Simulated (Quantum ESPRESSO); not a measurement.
**NiPS3: which magnetic order is lowest**

Does NiPS3 prefer parallel or opposed moments?

Main program and level: Quantum ESPRESSO 7.5; LDA with U = 6 eV on Ni d (ortho-atomic projectors); plane waves with GBRV 1.5 LDA potentials, no spin-orbit coupling.

**What experiment says.**

“The magnetic dynamics of NiPS3” (2022, arxiv:2207.07448) quotes from earlier work for NiPS3, monoclinic layered (earlier experiment): moment (ordered moment per Ni) 1.05 μB [Literature neutron diffraction value, quoted as input to a spin-flop field estimate].

**1. Set-up**

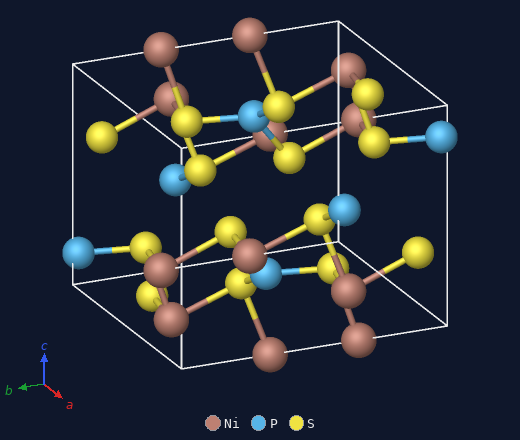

The cell as given, from a free direction (nickel pink, phosphorus blue, sulfur yellow). This picture shows the conventional cell, with its axes. Some periodic images of atoms are drawn too.

The cell comes from Materials Project 2023-11-01, a database of computed structures, and need not be the stable phase.

**2. Run 1 (ferro ++)**

The signs are those of the starting moments on the seeded atoms, the atoms that are given a moment.

File pw.in:

```
&CONTROL
  calculation = 'scf'
  prefix = 'pwscf'
  outdir = './tmp'
  pseudo_dir = './pseudo'
  disk_io = 'nowf'
/
&SYSTEM
  ibrav = 0
  nat = 10
  ntyp = 3
  ecutwfc = 40
  ecutrho = 280
  nbnd = 57
  occupations = 'smearing'
  smearing = 'fd'
  degauss = 0.00367493
  nspin = 2
  starting_magnetization(1) = 0.1111
  starting_magnetization(2) = 0
  starting_magnetization(3) = 0
/
&ELECTRONS
  conv_thr = 2d-08
  electron_maxstep = 150
  mixing_beta = 0.3
/
ATOMIC_SPECIES
Ni     58.6934 ni_lda_v1.4.uspp.F.UPF
P      30.9738 p_lda_v1.5.uspp.F.UPF
S      32.0600 s_lda_v1.4.uspp.F.UPF
CELL_PARAMETERS angstrom
   2.9097750000   -5.0420210000    0.0000000000
   2.9097750000    5.0420210000    0.0000000000
  -1.9263320000    0.0000000000    6.6214300000
ATOMIC_POSITIONS crystal
Ni      0.3331320000    0.6668680000    0.0000000000
Ni      0.6668680000    0.3331320000    0.0000000000
P       0.0552140000    0.0552140000    0.1648810000
P       0.9447860000    0.9447860000    0.8351190000
S       0.0762910000    0.4220480000    0.2292310000
S       0.5779520000    0.9237090000    0.7707690000
S       0.2695210000    0.2695210000    0.7706540000
S       0.7304790000    0.7304790000    0.2293460000
S       0.4220480000    0.0762910000    0.2292310000
S       0.9237090000    0.5779520000    0.7707690000
K_POINTS automatic
4 4 4 0 0 0
HUBBARD {ortho-atomic}
U Ni-3d 6.0000
```

On the command line:

```console
$ OMP_NUM_THREADS=1 mpirun -n 4 pw.x -nk 4 -in pw.in > pw.out
```

The log of the run:

```text
Program PWSCF v.7.5 starts

     Message from routine setup:
     using ibrav=0 with symmetry is DISCOURAGED, use correct ibrav instead

     K-points division:     npool     =       4
     Subspace diagonalization in iterative solution of the eigenvalue problem:

     G-vector sticks info
     --------------------
     sticks:   dense  smooth     PW     G-vecs:    dense   smooth      PW
     Sum        2347    1345    421               103791    44835    7719

     Using Slab Decomposition

     bravais-lattice index     =            0
     lattice parameter (alat)  =      11.0009  a.u.
     unit-cell volume          =    1311.1200 (a.u.)^3
     number of atoms/cell      =           10
     number of atomic types    =            3
     number of electrons       =        82.00
     number of Kohn-Sham states=           57
     kinetic-energy cutoff     =      40.0000  Ry
     charge density cutoff     =     280.0000  Ry
     scf convergence threshold =      2.0E-08
     mixing beta               =       0.3000
     number of iterations used =            8  plain     mixing
     Exchange-correlation=  SLA  PZ   NOGX NOGC
                           (   1   1   0   0   0   0   0)
     Hubbard projectors: ortho-atomic
     Hubbard parameters of DFT+U (Dudarev formulation) in eV:
     U(Ni-3d) =  6.0000

     Internal variables: lda_plus_u =T, lda_plus_u_kind = 0

     Internal variables: orbital_resolved =F, hub_pot_fix =F, apply_U = F

     celldm(1)=  11.000863  celldm(2)=   0.000000  celldm(3)=   0.000000
     celldm(4)=   0.000000  celldm(5)=   0.000000  celldm(6)=   0.000000

     crystal axes: (cart. coord. in units of alat)
               a(1) = (   0.499841  -0.866117   0.000000 )
               a(2) = (   0.499841   0.866117   0.000000 )
               a(3) = (  -0.330905   0.000000   1.137428 )

     reciprocal axes: (cart. coord. in units 2 pi/alat)
               b(1) = (  1.000319 -0.577289  0.291017 )
               b(2) = (  1.000319  0.577289  0.291017 )
               b(3) = ( -0.000000  0.000000  0.879177 )

     PseudoPot. # 1 for Ni read from file:
     ni_lda_v1.4.uspp.F.UPF
     Pseudo is Ultrasoft + core correction, Zval = 18.0
     Generated by new atomic code, or converted to UPF format
     Using radial grid of  865 points,  6 beta functions with:
                l(1) =   0
                l(2) =   0
                l(3) =   1
                l(4) =   1
                l(5) =   2
                l(6) =   2
     Q(r) pseudized with 10 coefficients,  rinner =    0.980   0.980   0.980
                                                       0.980   0.980

     PseudoPot. # 2 for P  read from file:
     p_lda_v1.5.uspp.F.UPF
     Pseudo is Ultrasoft + core correction, Zval =  5.0
     Generated by new atomic code, or converted to UPF format
     Using radial grid of  903 points,  6 beta functions with:
                l(1) =   0
                l(2) =   0
                l(3) =   1
                l(4) =   1
                l(5) =   2
                l(6) =   2
     Q(r) pseudized with  8 coefficients,  rinner =    1.300   1.300   1.300
                                                       1.300   1.300

     PseudoPot. # 3 for S  read from file:
     s_lda_v1.4.uspp.F.UPF
     Pseudo is Ultrasoft + core correction, Zval =  6.0
     Generated by new atomic code, or converted to UPF format
     Using radial grid of  907 points,  6 beta functions with:
                l(1) =   0
                l(2) =   0
                l(3) =   1
                l(4) =   1
                l(5) =   2
                l(6) =   2
     Q(r) pseudized with  8 coefficients,  rinner =    1.300   1.300   1.300
                                                       1.300   1.300

     atomic species   valence    mass     pseudopotential
     Ni               18.00    58.69340     Ni( 1.00)
     P                 5.00    30.97380     P ( 1.00)
     S                 6.00    32.06000     S ( 1.00)

     Starting magnetic structure
     atomic species   magnetization
     Ni              0.111
     P               0.000
     S               0.000

      4 Sym. Ops., with inversion, found

   Cartesian axes

     site n.     atom                  positions (alat units)
         1        Ni     tau(   1) = (   0.4998406   0.2890546   0.0000000  )
         2        Ni     tau(   2) = (   0.4998406  -0.2890546   0.0000000  )
         3        P      tau(   3) = (   0.0006365  -0.0000000   0.1875403  )
         4        P      tau(   4) = (   0.6681398  -0.0000000   0.9498877  )
         5        S      tau(   5) = (   0.1732364   0.2994662   0.2607338  )
         6        S      tau(   6) = (   0.4955399   0.2994662   0.8766942  )
         7        S      tau(   7) = (   0.0144219   0.0000000   0.8765634  )
         8        S      tau(   8) = (   0.6543544  -0.0000000   0.2608646  )
         9        S      tau(   9) = (   0.1732364  -0.2994662   0.2607338  )
        10        S      tau(  10) = (   0.4955399  -0.2994662   0.8766942  )

     number of k points=    24  Fermi-Dirac smearing, width (Ry)=  0.0037
                       cart. coord. in units 2pi/alat
        k(    1) = (   0.0000000   0.0000000   0.0000000), wk =   0.0156250
        k(    2) = (   0.0000000   0.0000000   0.2197941), wk =   0.0312500
        k(    3) = (   0.0000000   0.0000000  -0.4395883), wk =   0.0156250
        k(    4) = (   0.2500797   0.1443222   0.0727542), wk =   0.0625000
        k(    5) = (   0.2500797   0.1443222   0.2925483), wk =   0.0625000
        [... 19 further k-points ...]

     Dense  grid:   103791 G-vectors     FFT dimensions: (  60,  60,  72)

     Smooth grid:    44835 G-vectors     FFT dimensions: (  45,  45,  54)

     Check: negative core charge=   -0.000004
     Generating pointlists ...
     new r_m :   0.1724 (alat units)  1.8970 (a.u.) for type    1
     new r_m :   0.1457 (alat units)  1.6033 (a.u.) for type    2
     new r_m :   0.1457 (alat units)  1.6033 (a.u.) for type    3

     Initial potential from superposition of free atoms

     starting charge      77.9995, renormalised to      82.0000

     STARTING HUBBARD OCCUPATIONS:

     =================== HUBBARD OCCUPATIONS ===================
     ------------------------ ATOM    1 ------------------------
     Tr[ns(  1)] (up, down, total) =   5.00000  3.00000  8.00000
     Atomic magnetic moment for atom   1 =   2.00000
     [... lines left out ...]
     ------------------------ ATOM    2 ------------------------
     Tr[ns(  2)] (up, down, total) =   5.00000  3.00000  8.00000
     Atomic magnetic moment for atom   2 =   2.00000
     [... lines left out ...]
     Number of occupied Hubbard levels =   16.0000

     Atomic wfc used for Hubbard projectors are orthogonalized

     Starting wfcs are   58 randomized atomic wfcs

     Self-consistent Calculation

     iteration #  1     ecut=    40.00 Ry     beta= 0.30
     Davidson diagonalization with overlap
     ethr =  1.00E-02,  avg # of iterations =  5.9

     =================== HUBBARD OCCUPATIONS ===================
     ------------------------ ATOM    1 ------------------------
     Tr[ns(  1)] (up, down, total) =   4.39195  1.08523  5.47718
     Atomic magnetic moment for atom   1 =   3.30672
     [... lines left out ...]
     ------------------------ ATOM    2 ------------------------
     Tr[ns(  2)] (up, down, total) =   4.39195  1.08523  5.47718
     Atomic magnetic moment for atom   2 =   3.30672
     [... lines left out ...]
     Number of occupied Hubbard levels =   10.9544

     total energy              =    -853.54466820 Ry
     estimated scf accuracy    <      24.70642135 Ry

     total magnetization       =     6.24 Bohr mag/cell
     absolute magnetization    =     7.17 Bohr mag/cell

     iteration #  2     ecut=    40.00 Ry     beta= 0.30
     Davidson diagonalization with overlap
     ethr =  1.00E-02,  avg # of iterations =  3.0

     total energy              =    -860.33741618 Ry
     estimated scf accuracy    <      23.82711538 Ry

     total magnetization       =     0.37 Bohr mag/cell
     absolute magnetization    =     0.46 Bohr mag/cell

     iteration #  3     ecut=    40.00 Ry     beta= 0.30
     Davidson diagonalization with overlap
     ethr =  1.00E-02,  avg # of iterations =  2.0

     total energy              =    -861.27102417 Ry
     estimated scf accuracy    <       2.83684683 Ry

     total magnetization       =     3.20 Bohr mag/cell
     absolute magnetization    =     3.27 Bohr mag/cell

     [... further iterations left out ...]

     iteration # 15     ecut=    40.00 Ry     beta= 0.30
     Davidson diagonalization with overlap
     ethr =  5.11E-10,  avg # of iterations =  4.4

     total energy              =    -861.92461208 Ry
     estimated scf accuracy    <       0.00000043 Ry

     total magnetization       =     4.00 Bohr mag/cell
     absolute magnetization    =     4.10 Bohr mag/cell

     iteration # 16     ecut=    40.00 Ry     beta= 0.30
     Davidson diagonalization with overlap
     ethr =  5.11E-10,  avg # of iterations =  2.0

     total energy              =    -861.92461224 Ry
     estimated scf accuracy    <       0.00000005 Ry

     total magnetization       =     4.00 Bohr mag/cell
     absolute magnetization    =     4.10 Bohr mag/cell

     iteration # 17     ecut=    40.00 Ry     beta= 0.30
     Davidson diagonalization with overlap
     ethr =  5.87E-11,  avg # of iterations =  4.0

     total energy              =    -861.92461227 Ry
     estimated scf accuracy    <       0.00000003 Ry

     total magnetization       =     4.00 Bohr mag/cell
     absolute magnetization    =     4.10 Bohr mag/cell

     iteration # 18     ecut=    40.00 Ry     beta= 0.30
     Davidson diagonalization with overlap
     ethr =  3.74E-11,  avg # of iterations =  2.0

     Magnetic moment per site  (integrated on atomic sphere of radius R)
     atom   1 (R=0.172)  charge= 16.3886  magn=  1.4588
     atom   2 (R=0.172)  charge= 16.3886  magn=  1.4588
     atom   3 (R=0.146)  charge=  2.0973  magn=  0.0187
     atom   4 (R=0.146)  charge=  2.0973  magn=  0.0187
     atom   5 (R=0.146)  charge=  3.0672  magn=  0.0878
     atom   6 (R=0.146)  charge=  3.0672  magn=  0.0878
     atom   7 (R=0.146)  charge=  3.0673  magn=  0.0881
     atom   8 (R=0.146)  charge=  3.0673  magn=  0.0881
     atom   9 (R=0.146)  charge=  3.0672  magn=  0.0878
     atom  10 (R=0.146)  charge=  3.0672  magn=  0.0878

     End of self-consistent calculation

     =================== HUBBARD OCCUPATIONS ===================
     ------------------------ ATOM    1 ------------------------
     Tr[ns(  1)] (up, down, total) =   4.94443  3.49924  8.44367
     Atomic magnetic moment for atom   1 =   1.44518
     [... lines left out ...]
     ------------------------ ATOM    2 ------------------------
     Tr[ns(  2)] (up, down, total) =   4.94443  3.49924  8.44367
     Atomic magnetic moment for atom   2 =   1.44518
     [... lines left out ...]
     Number of occupied Hubbard levels =   16.8873

     [... lines left out ...]
     the Fermi energy is     6.6406 ev

!    total energy              =    -861.92461231 Ry
     estimated scf accuracy    <       0.00000001 Ry
     smearing contrib. (-TS)   =      -0.00000049 Ry
     internal energy E=F+TS    =    -861.92461182 Ry

     The total energy is F=E-TS. E is the sum of the following terms:
     one-electron contribution =    -816.24279675 Ry
     hartree contribution      =     438.57060096 Ry
     xc contribution           =    -132.53987712 Ry
     ewald contribution        =    -351.94062086 Ry
     Hubbard energy            =       0.22808195 Ry

     total magnetization       =     4.00 Bohr mag/cell
     absolute magnetization    =     4.10 Bohr mag/cell

     convergence has been achieved in  18 iterations

=------------------------------------------------------------------------------=
   JOB DONE.
=------------------------------------------------------------------------------=
```

It took 1.7 min on 4 MPI ranks of AMD EPYC 9R14 (Zen 4), shared host; peak memory 1.1 GiB.

Spin moment in the atom's sphere by atom:

| atom | spin moment in the atom's sphere (μB) |
| --- | --- |
| Ni1 | 1.46 |
| Ni2 | 1.46 |
| P3 | 0.02 |
| P4 | 0.02 |
| S5 | 0.09 |
| S6 | 0.09 |
| S7 | 0.09 |
| S8 | 0.09 |
| S9 | 0.09 |
| S10 | 0.09 |

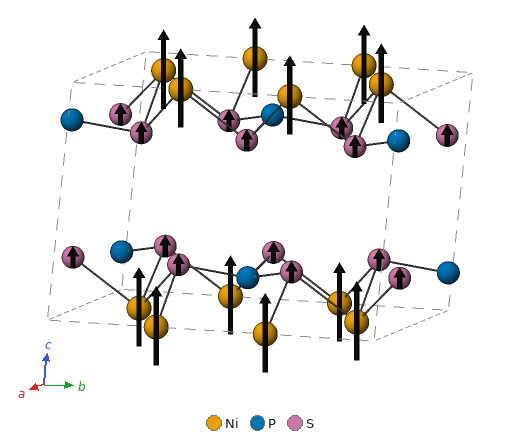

Spin moment in the atom's sphere as arrows, the longest 1.46 μB. Up and down stand for the sign. Arrows give size and sign along the axis of quantisation, drawn up and down the page. Each arrow also spans its atom, so small moments look longer than they are. Some periodic images of atoms are drawn too.

Numbers from this step:

| Property | Result |
| --- | --- |
| smearing term TS | 6.68e-6 eV |
| magnetization | 4 μB |
| absolute magnetization | 4.096 μB |
| final state | ferromagnetic |

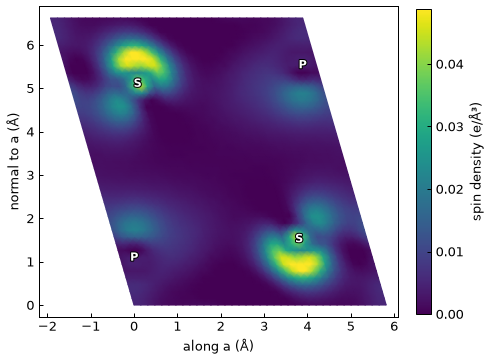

Spin density in the ac plane of the conventional cell at fractional y = 0.000, with atoms of P and S within 0.2 Å of it.

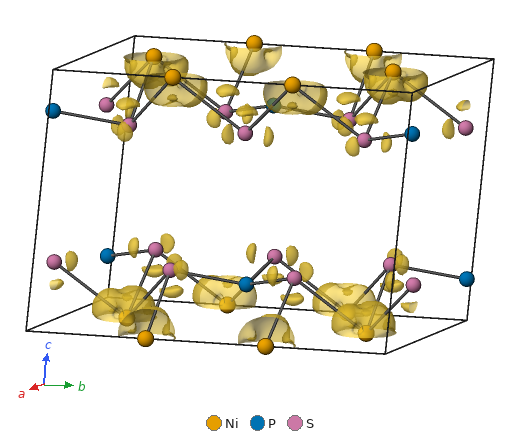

Surface of spin density = 0.05 e/Å³, which holds about 70 % of the integral of its size.

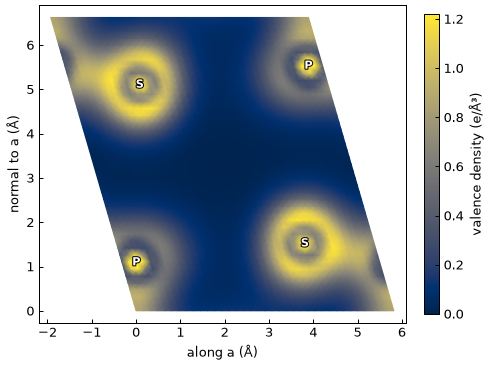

Valence density in the ac plane of the conventional cell at fractional y = 0.000, with atoms of P and S within 0.2 Å of it. It is the smooth field of the valence electrons, not physical close to the nuclei.

(Part 1 of 2 ends here.)

[Logs and program files are shortened in this print: banners, set-up blocks, solver, clock and traceback lines can be left out without a mark of their own.]

[Logs are printed without paths, hosts, clocks, repeated set-up lines and the standing remarks that a program may print on its own settings, such as how far it seeks lower states.]

[Hosts, paths, dates, database ids (printed as entryN), source tags and the programs' standing remarks are cut or masked in the printed files.]

[Where a cell is said to come from a database of computed structures, the database is the Materials Project.]
